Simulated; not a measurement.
# AlH₄ (doublet): the correlation ladder at distance H2–H3 = 0.766 Å, 6-31G, part 2 of 2

Gaussian basis; 6-31G, core rule «outside noble gas», up to 5 orbitals frozen.

### Step 10. CCSDTQ on ROHF

Contents of in.yaml:

```yaml
crystal:
  periodic: [false, false, false]
  atoms:
    - {symbol: Al, position_ang: [-0.059867, 0.000147, -0.132768]}
    - {symbol: H, position_ang: [0.448722, 0.001802, 1.985772]}
    - {symbol: H, position_ang: [-0.317066, -0.008906, 1.956389]}
    - {symbol: H, position_ang: [0.733301, 1.383310, -0.188797]}
    - {symbol: H, position_ang: [0.737612, -1.380129, -0.199290]}
basis:
  gaussian: {orbitals: 6-31G}
magnetization: {spin_polarized: false, initial_magnetization: 1}
correlation: {method: ccsdtq, electrons: outside_noble_gas}
```

The run is started by

```console
dft run in.yaml --threads 1 --pin off --events-out ev --progress --plain --max-ram 2393MiB
```

What it wrote, cut to the lines that bear on the results:

```text
Functional definition: HF
  name "HF"
  cite "Fock, Z. Phys. 61, 126 (1930) doi:10.1007/BF01340294"
  parent pbe
[...]
465 factors; integrals over basis functions are off by at most 8.5e-8 eV
[...]
mean field -6642.48376334 eV, -244.1067758657 hartree, gradient 6.9e-6 eV, S^2 0.750000; 1 other end points of the search recorded, 0 dependent functions left out
determinant -6642.48376334 eV, -244.1067758657 hartree, with singles and doubles -6644.41164118 eV, -244.1776240695 hartree
determinant -6639.24626574 eV, -243.9878000233 hartree, with singles and doubles -6641.45914258 eV, -244.0691217472 hartree
5 core orbitals not correlated: weight in the atoms' cores, before any rotation towards them, 1.000 or more for the frozen orbitals, at most 0.000 for the correlated occupied ones
reference -6642.48376334 eV, -244.1067758657 hartree; 4, 3 occupied and 12, 13 virtual orbitals, 465 factors
second order -1.33743793 eV of doubles, -0.00652184 eV of singles
cycle   1  -1.72410234 eV  change   -3.8e-1 eV  update   5.4e-2
[...]
cycle  14  -1.95479770 eV  change    2.1e-7 eV  update   2.2e-7
Total energy: -6644.43856105 eV, -244.1786133562 hartree
```

It took 8 s on 1 thread of Arm Neoverse V1, shared host.

From the report: correlation -1.9548 eV; T1 0.014; largest double amplitude 0.04.

### Step 11. CCSDTQ on UHF

Edit in.yaml of step 10 so:

```diff
@@ -10,3 +10,3 @@
   gaussian: {orbitals: 6-31G}
-magnetization: {spin_polarized: false, initial_magnetization: 1}
+magnetization: {spin_polarized: true, initial_magnetization: 1}
 correlation: {method: ccsdtq, electrons: outside_noble_gas}
```

The command is unchanged.

What it wrote, cut to the lines that bear on the results:

```text
Functional definition: HF
  name "HF"
  cite "Fock, Z. Phys. 61, 126 (1930) doi:10.1007/BF01340294"
  parent pbe
[...]
465 factors; integrals over basis functions are off by at most 8.5e-8 eV
[...]
mean field -6642.49366416 eV, -244.1071397141 hartree, gradient 1.5e-6 eV, S^2 0.751315; 1 other end points of the search recorded, 0 dependent functions left out
determinant -6642.49366416 eV, -244.1071397141 hartree, with singles and doubles -6644.41178071 eV, -244.1776291970 hartree
determinant -6639.33146675 eV, -243.9909311026 hartree, with singles and doubles -6641.45695366 eV, -244.0690413058 hartree
5 core orbitals not correlated: weight in the atoms' cores, before any rotation towards them, 1.000 or more for the frozen orbitals, at most 0.000 for the correlated occupied ones
reference -6642.49366416 eV, -244.1071397141 hartree; 4, 3 occupied and 12, 13 virtual orbitals, 465 factors
second order -1.33677511 eV of doubles, -0.00000000 eV of singles
cycle   1  -1.71470897 eV  change   -3.8e-1 eV  update   5.4e-2
[...]
cycle  12  -1.94501657 eV  change   -7.5e-7 eV  update   8.4e-7
Total energy: -6644.43868073 eV, -244.1786177545 hartree
```

It took 7.5 s on 1 thread of Arm Neoverse V1, shared host.

From the report: ⟨S²⟩ of the determinant 0.751 (pure doublet: 0.75); correlation -1.9450 eV; T1 0.012; largest double amplitude 0.04.

### Step 12. CASSCF and MRCISD+Q, 3 electrons in 3 orbitals

Edit in.yaml of step 11 so:

```diff
@@ -10,3 +10,3 @@
   gaussian: {orbitals: 6-31G}
-magnetization: {spin_polarized: true, initial_magnetization: 1}
-correlation: {method: ccsdtq, electrons: outside_noble_gas}
+magnetization: {spin_polarized: false, initial_magnetization: 1}
+correlation: {method: fic_mrcisd_q, electrons: outside_noble_gas, active_space: {window: {electrons: 3, orbitals: 3}}}
```

Launched as before.

What it wrote, cut to the lines that bear on the results:

```text
Functional definition: HF
  name "HF"
  cite "Fock, Z. Phys. 61, 126 (1930) doi:10.1007/BF01340294"
  parent pbe
[...]
266 factors; integrals over basis functions are off by at most 1.1e-3 eV
[...]
mean field -6642.48366932 eV, -244.1067724105 hartree, gradient 6.6e-6 eV, S^2 0.750000; 0 other end points of the search recorded, 0 dependent functions left out
reference -6642.48366932 eV, -244.1067724105 hartree; 9, 8 occupied and 12, 13 virtual orbitals, 266 factors
state -6643.01482489 eV, -244.1262920177 hartree
contracted CI cycle   1: correlation 0.00000000 eV, 0.0000000000 hartree, residual 7.50e0 eV
contracted CI cycle   2: correlation -1.30308009 eV, -0.0478873102 hartree, residual 1.38e0 eV
contracted CI cycle   3: correlation -1.35884281 eV, -0.0499365521 hartree, residual 4.11e-1 eV
contracted CI cycle   4: correlation -1.36319450 eV, -0.0500964739 hartree, residual 1.20e-1 eV
[...]
contracted CI cycle   5: correlation -1.49572829 eV, -0.0549670009 hartree, residual 5.21e-2 eV
contracted CI cycle   6: correlation -1.49579632 eV, -0.0549695007 hartree, residual 2.00e-2 eV
contracted CI cycle   7: correlation -1.49580710 eV, -0.0549698969 hartree, residual 7.56e-3 eV
contracted CI cycle   8: correlation -1.49580856 eV, -0.0549699506 hartree, residual 2.55e-3 eV
contracted CI cycle   9: correlation -1.49580871 eV, -0.0549699561 hartree, residual 9.95e-4 eV
state -6642.88932257 eV, -244.1216798924 hartree; corrected -6644.44857237 eV, -244.1789812657 hartree
state -6642.88932257 eV, -244.1216798924 hartree; corrected -6644.44857237 eV, -244.1789812657 hartree
the orbitals are reached from a further start. From the first start the search ends at -6643.01482474 eV, -244.1262920122 hartree
WARN: the results are in doubt because another end's mean lies 0.126 eV lower, and its corrected mean 0.012 eV higher
Total energy: -6644.44857237 eV, -244.1789812657 hartree
In doubt: another end's mean lies 0.126 eV lower, and its corrected mean 0.012 eV higher
```

Wall time 0.39 s (1 thread of Arm Neoverse V1, shared host).

From the report: 9 determinants; active occupations 1.98, 1.00, 0.02. Mind the lines of doubt at the end of the log.

### Step 13. CASSCF and NEVPT2, 3 electrons in 3 orbitals

Edit in.yaml of step 12 so:

```diff
@@ -11,2 +11,2 @@
 magnetization: {spin_polarized: false, initial_magnetization: 1}
-correlation: {method: fic_mrcisd_q, electrons: outside_noble_gas, active_space: {window: {electrons: 3, orbitals: 3}}}
+correlation: {method: sc_nevpt2, electrons: outside_noble_gas, active_space: {window: {electrons: 3, orbitals: 3}}}
```

Same command.

What it wrote, cut to the lines that bear on the results:

```text
Functional definition: HF
  name "HF"
  cite "Fock, Z. Phys. 61, 126 (1930) doi:10.1007/BF01340294"
  parent pbe
[...]
266 factors; integrals over basis functions are off by at most 1.1e-3 eV
[...]
mean field -6642.48366932 eV, -244.1067724105 hartree, gradient 6.6e-6 eV, S^2 0.750000; 0 other end points of the search recorded, 0 dependent functions left out
reference -6642.48366932 eV, -244.1067724105 hartree; 9, 8 occupied and 12, 13 virtual orbitals, 266 factors
state -6643.01482489 eV, -244.1262920177 hartree
state -6643.01482489 eV, -244.1262920177 hartree; corrected -6643.94960675 eV, -244.1606446171 hartree
state -6642.88932257 eV, -244.1216798924 hartree
state -6642.88932257 eV, -244.1216798924 hartree; corrected -6643.92831099 eV, -244.1598620126 hartree
state -6643.01482489 eV, -244.1262920177 hartree; corrected -6643.94960675 eV, -244.1606446171 hartree
Total energy: -6643.94960675 eV, -244.1606446171 hartree
```

It took 0.24 s on 1 thread of Arm Neoverse V1, shared host.

From the report: 9 determinants; active occupations 1.98, 1.00, 0.02.

### Step 14. Full CI

Edit in.yaml of step 13 so:

```diff
@@ -11,2 +11,2 @@
 magnetization: {spin_polarized: false, initial_magnetization: 1}
-correlation: {method: sc_nevpt2, electrons: outside_noble_gas, active_space: {window: {electrons: 3, orbitals: 3}}}
+correlation: {method: fci, electrons: outside_noble_gas}
```

Same command.

What it wrote:

```text
Functional definition: HF
  name "HF"
  cite "Fock, Z. Phys. 61, 126 (1930) doi:10.1007/BF01340294"
  parent pbe
  exchange = exact_x
  correlation = 0
465 factors; integrals over basis functions are off by at most 8.5e-8 eV
mean field evaluation 1: about -6641.8286 eV, gradient 8.6e0 eV
mean field evaluation 2: about -6641.8308 eV, gradient 8.6e0 eV
mean field evaluation 4: about -6642.4829 eV, gradient 2.6e-1 eV
mean field evaluation 8: about -6642.4838 eV, gradient 1.2e-3 eV
mean field -6642.48376334 eV, -244.1067758657 hartree, gradient 6.9e-6 eV, S^2 0.750000; 0 other end points of the search recorded, 0 dependent functions left out
mean field evaluation 16: about -6642.4909 eV, gradient 2.6e-1 eV
5 core orbitals not correlated: weight in the atoms' cores, before any rotation towards them, 1.000 or more for the frozen orbitals, at most 0.000 for the correlated occupied ones
reference -6642.48376334 eV, -244.1067758657 hartree; 4, 3 occupied and 12, 13 virtual orbitals, 465 factors
state -6644.43856622 eV, -244.1786135465 hartree
Total energy: -6644.43856622 eV, -244.1786135465 hartree
```

It took 4.9 s on 1 thread of Arm Neoverse V1, shared host.

From the report: 1,019,200 determinants, symmetry A.

### Step 15. How many determinants matter

Natural occupations of the FCI state about the gap (report; correlated orbitals 1 to 10): 1.972, 1.965, 1.960, 0.995, 0.033, 0.023, 0.022, 0.011, 0.005, 0.004. The count of effectively unpaired electrons, Σ n²(2 − n)², is 1.02; a single determinant of this spin has 1.

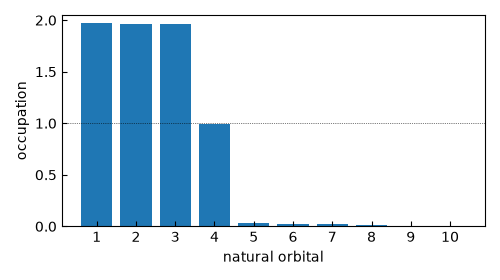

Natural occupations of the FCI state.

### Step 16. Misses and costs

The yardstick is full CI for this spin, exact in this basis with these frozen cores. Rows without a time come out of other runs: HF, MP2 and CCSD of CCSD(T), CCSDT of CCSDT(Q), CASSCF and MRCISD of the multireference runs.

```
     method  energy from the lowest RHF (meV)  from FCI (meV)    time
        RHF                               0.0         +1954.9        
        UHF                              -9.9         +1945.0        
       RMP2                           -1343.9          +611.0        
       UMP2                           -1346.6          +608.3        
       CISD                           -1868.7           +86.2  0.24 s
      RCCSD                           -1927.9           +27.0        
      UCCSD                           -1928.0           +26.9        
   RCCSD(T)                           -1945.6            +9.3  0.27 s
   UCCSD(T)                           -1945.7            +9.2  0.27 s
    BCCD(T)                           -1945.7            +9.2   0.3 s
     RCCSDT                           -1954.5            +0.4        
     UCCSDT                           -1954.6            +0.3        
     CISDTQ                           -1953.4            +1.5   1.2 s
  RCCSDT(Q)                           -1954.8            +0.1  0.87 s
  UCCSDT(Q)                           -1954.9             0.0  0.81 s
    RCCSDTQ                           -1954.9             0.0     8 s
    UCCSDTQ                           -1955.0            -0.1   7.5 s
CASSCF pair                            -531.2         +1423.7        
NEVPT2 pair                           -1465.9          +489.0  0.24 s
        FCI                           -1954.9               0   4.9 s
```

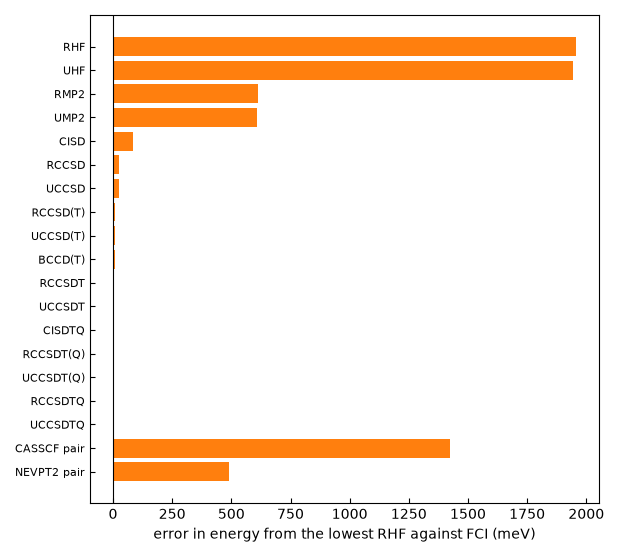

Error of each method against FCI.

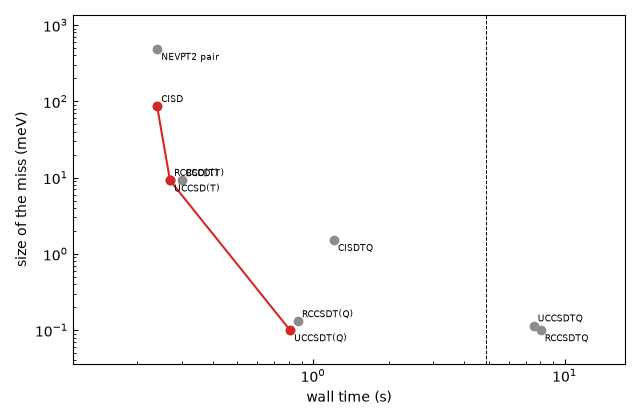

Miss against cost. Red marks the levels that no quicker level drawn beats (of those quicker than the yardstick), and the dashed line is the time of FCI. Misses under 0.1 meV are drawn at that value. Times are from a shared host. Runs this short are mostly start-up, so their order is noise.

Not comparable, so not listed: CASSCF and MRCISD+Q, 3 electrons in 3 orbitals (they don't share determinant, frozen orbitals or solution with the rows shown, or repeat one).

### Step 17. Results

This closing draws on all 2 parts.

```
                         quantity                                                                                                      value
         FCI below the RHF energy                                                                                                 -1.9549 eV
                    RMP2 from FCI                                                                                                 +611.0 meV
                    UMP2 from FCI                                                                                                 +608.3 meV
                   RCCSD from FCI                                                                                                  +27.0 meV
                RCCSD(T) from FCI                                                                                                   +9.3 meV
                UCCSD(T) from FCI                                                                                                   +9.2 meV
               RCCSDT(Q) from FCI                                                                                                   +0.1 meV
               UCCSDT(Q) from FCI                                                                                                    0.0 meV
             NEVPT2 pair from FCI                                                                                                 +489.0 meV
levels within 1 kcal/mol (43 meV)  RCCSD, UCCSD, RCCSD(T), UCCSD(T), BCCD(T), RCCSDT, UCCSDT, CISDTQ, RCCSDT(Q), UCCSDT(Q), RCCSDTQ, UCCSDTQ
                    T1 diagnostic                                                                                                      0.013
   effectively unpaired electrons                                                                                                       1.02
```

**Reading.** RCCSD(T) misses by +9.3 meV, 0.5 % of the correlation energy. One determinant dominates. These misses are within one basis, not against nature; the frozen cores of restricted and unrestricted runs differ, which can shift their rows.
